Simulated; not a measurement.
# Electron bands of BN by PBE and r²SCAN

BN (space group P6₃mc, No. 186), a = 2.555 Å and c = 4.225 Å. The same cell and path were run with PBE and r²SCAN. Each set has its zero at its own valence-band top.

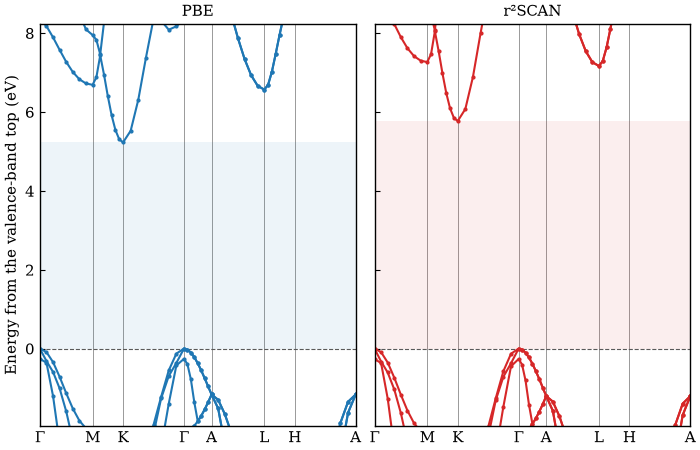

```
functional  gap on the path (eV)  smallest vertical gap (eV)  valence top  conduction bottom
       PBE                  5.23                        8.23            Γ                  K
    r²SCAN                  5.77                        8.93            Γ                  K
```

r²SCAN gives the widest gap on this path, 5.77 eV, and PBE the narrowest, 5.23 eV: 0.54 eV apart. Both band edges stay at the same points.

Values given without a source come from calculations.

Measured cost of the runs behind these results (BN, 4 atoms, k-mesh 12×12×6), all on 2 threads of Arm Neoverse V2, shared host:

| run | level | cutoff | dense mesh | wall time |
| --- | --- | --- | --- | --- |
| cell relaxation | PBE | 420 eV | – | 3.5 s |
| SCF, dense-mesh levels and bands, from a saved state | PBE | 420 eV | 24×24×12 | 6.4 s |
| SCF | r2SCAN | 500 eV | – | 2.9 s |
| SCF, dense-mesh levels and bands, from a saved state | r2SCAN | 500 eV | 24×24×12 | 12 s |
